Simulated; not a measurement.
**Co: density, localisation and related maps**

The calculation's input:

```
crystal:
  lattice:
    - [-2.4555255351, 0.0, 0.0]
    - [0.0, 4.253094986, 0.0]
    - [1.2277627675, -2.126547493, -3.9673513206]
  atoms:
    - { symbol: Co, position: [0.875, 0.2083333333, 0.75], spin: 1.79 }
    - { symbol: Co, position: [0.375, 0.7083333333, 0.75], spin: 1.79 }
    - { symbol: Co, position: [0.125, 0.7916666667, 0.25], spin: 1.79 }
    - { symbol: Co, position: [0.625, 0.2916666667, 0.25], spin: 1.79 }
basis:
  ecutwfc: 520.0
kpoints:
  mp_grid: { grid: [18, 18, 18] }
hamiltonian:
  xc: pbesol
  pseudopotentials: { kind: paw, paw: { folder: soft_1 } }
scf:
  occupations: { method: gaussian, width: 0.15 }
output:
  forces: true
  stress: true
  eigenvalues: true
  populations: true
  write_density: true
  write_potential: true
  elf: true
  volumetric_format: npy
magnetization:
  spin_polarized: true
```

Run with:

```sh
dft run input.yaml --threads 4 --pin off --max-ram 8192MiB --backend cpu --events-out ev --progress --plain --runs-dir out
```

Space group P6₃/mmc; the SCF solution may not be the lowest one; PAW files of the earlier set (soft_1); spin-polarised.

These are results of an electronic-structure code, DFT PBEsol, scalar-relativistic, plane waves, PAW, not measurements.

In a PAW calculation such maps are meaningful between the atoms, not at the nuclei.

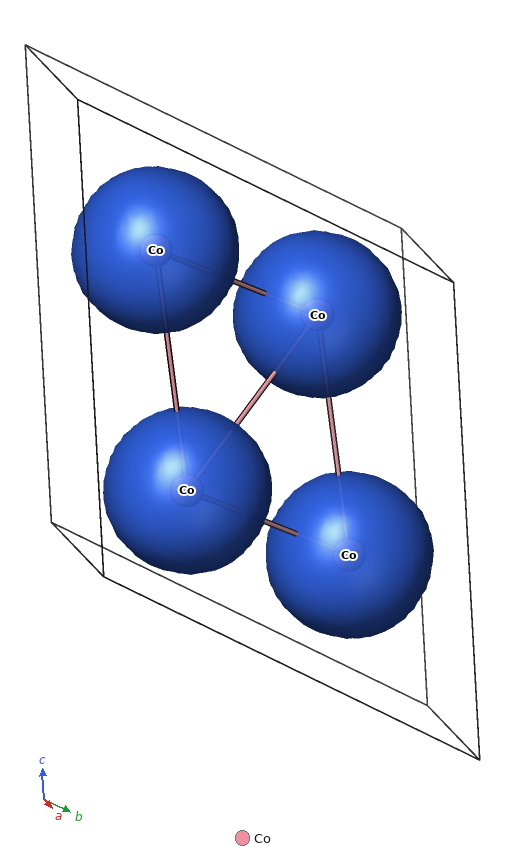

Figure 1. Isosurface of the spin density at +0.1 e/Å³ (blue), seen slightly off an axis. Sticks mark near contacts.

Where is the spin, and how is it ordered?

The spin density sits on Co: +1.6 μB (×4) in one cell of 4 atoms: parallel moments (a ferromagnetic arrangement) in this solution. The cell of the calculation (4 atoms) carries 6.3 μB of net spin moment.

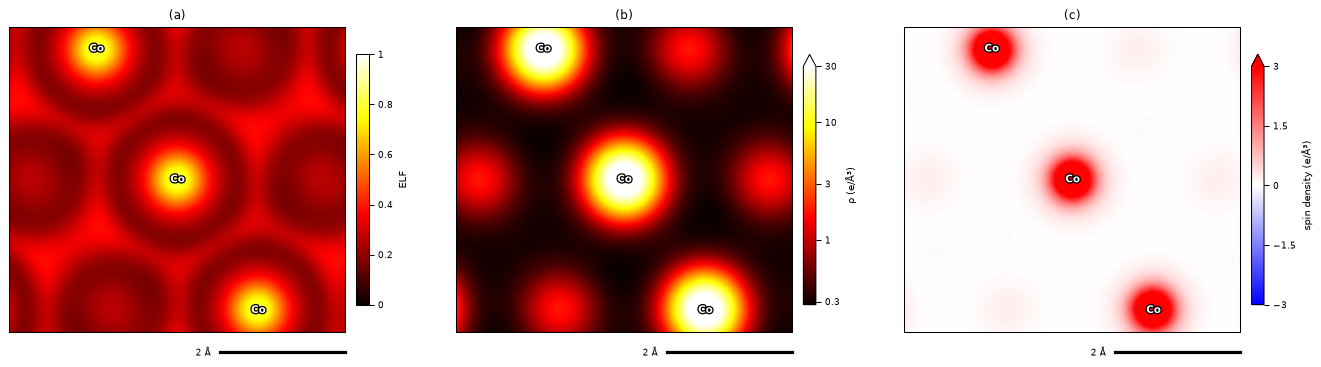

Figure 2. (a) electron localisation function; (b) valence charge density (pseudo); (c) spin density (up minus down) on the (11̄0) plane of the calculation cell.

Interpret the plot.

The section cuts through Co sites.
Atoms just off the plane (Co, 0.7 Å away) can leave unmarked features too.
Co–Co (2.46 Å): ρ at the midpoint is about 0.36 e/Å³; the ELF is about 0.25 at the midpoint; no shared electron pair shows on this line.
Between the atoms the lowest density in this plane is 0.28 e/Å³.
The features right at Co lie inside the PAW spheres, where the map follows smoothed inner orbitals and isn't to be read closely.

The PBEsol single point behind this (4 atoms in its input) took 3.1 min on 4 threads of Arm Neoverse N1, with a peak memory of 2.8 GiB. The host was shared, and the program was a development build.
